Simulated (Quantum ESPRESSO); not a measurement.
# Infrared lines of Ca₂Si

Ca₂Si, cubic, space group Fm3̄m (No. 225); a = 7.001 Å. The modes were computed with LDA in Quantum ESPRESSO (a plane-wave cutoff of 544 eV and 8 × 8 × 8 k-points), at the computed lattice constants. Each line is drawn with a width of 10 cm⁻¹, chosen for the plot; the lines are those of transverse modes, and the longitudinal ones of polar modes lie higher.

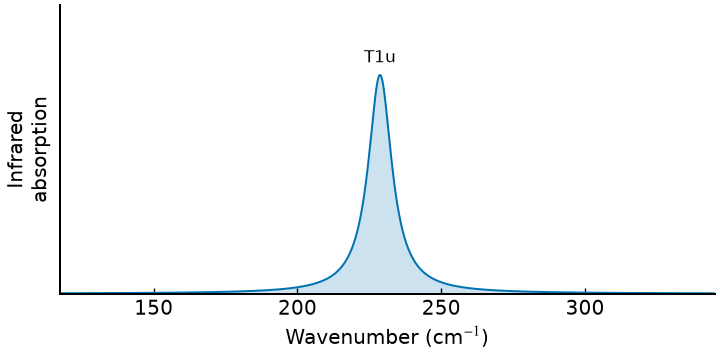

Of the 9 modes at the zone centre three are acoustic. The other 6 lie at two frequencies. Only the T1u mode at 228.7 cm⁻¹ shows in the infrared spectrum.

| frequency (cm⁻¹) | modes | symmetry | infrared (strongest = 100) |
| --- | --- | --- | --- |
| 195.5 | 3 | T2g | 0 |
| 228.7 | 3 | T1u | 100 |

Whether Ca₂Si takes this structure at room conditions isn't tested here.

Measured cost of this study's runs, whether or not they are used above (LDA, Ca2Si, 3 atoms, k-mesh 8×8×8, cutoff 40 Ry), on shared hosts:

| program | run | hardware | wall time |
| --- | --- | --- | --- |
| Quantum ESPRESSO's pw.x | SCF | 4 MPI ranks of Arm Neoverse V1 | 15 s |
| Quantum ESPRESSO's ph.x | phonons by linear response | 4 MPI ranks of Arm Neoverse V1 | 4.5 min |
| Quantum ESPRESSO's dynmat.x | zone-centre modes, IR and Raman | 1 thread of Arm Neoverse V1 | 0.46 s |

Each time is that of one step. Some steps read the files of earlier runs, which need not all be listed here.

[This study's Quantum ESPRESSO runs used version 7.5.]
